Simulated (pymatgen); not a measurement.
# Site occupancy in a powder pattern: Mg for Fe in FeO

FeO, tetragonal, space group I4/mmm (No. 139), a = 3.204 Å and c = 4.167 Å (computed by DFT). Kinematic patterns for Cu Kα radiation (1.5418 Å), with 5 %, 10 % and 20 % of the Fe atoms replaced at random by Mg. Each pattern is scaled to its strongest line.

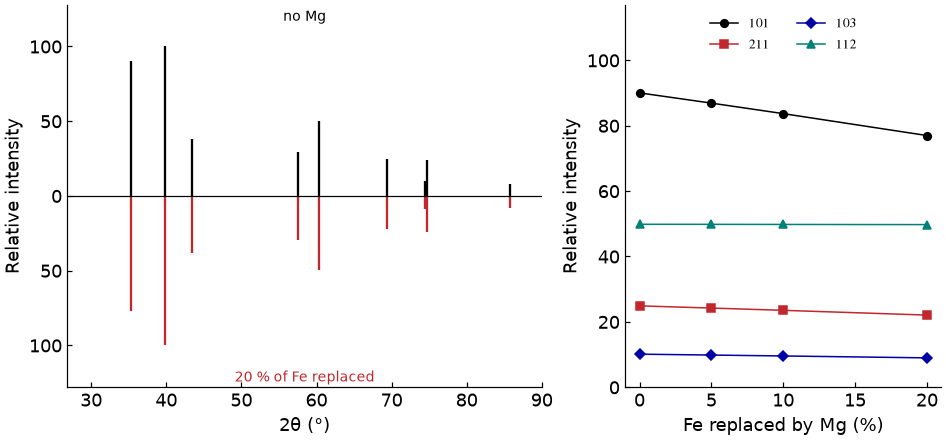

(101) at 35.34° changes most, from 90 % of the strongest line to 77 %. Mg has 12 electrons, Fe 26, so the site scatters X-rays less strongly, and lines in which it adds to or cancels the other atoms grow or fade. The cell was kept fixed, so the lines stay where they are; in a real solid solution the lattice constants would change too and shift them. The structure is taken as given: this run doesn't tell whether it is the form that the compound takes at room conditions.

Run times and hardware (pymatgen, X-ray powder pattern, FeO): 4 runs, 1.5 s each, on 1 thread of Arm Neoverse V1, shared host.
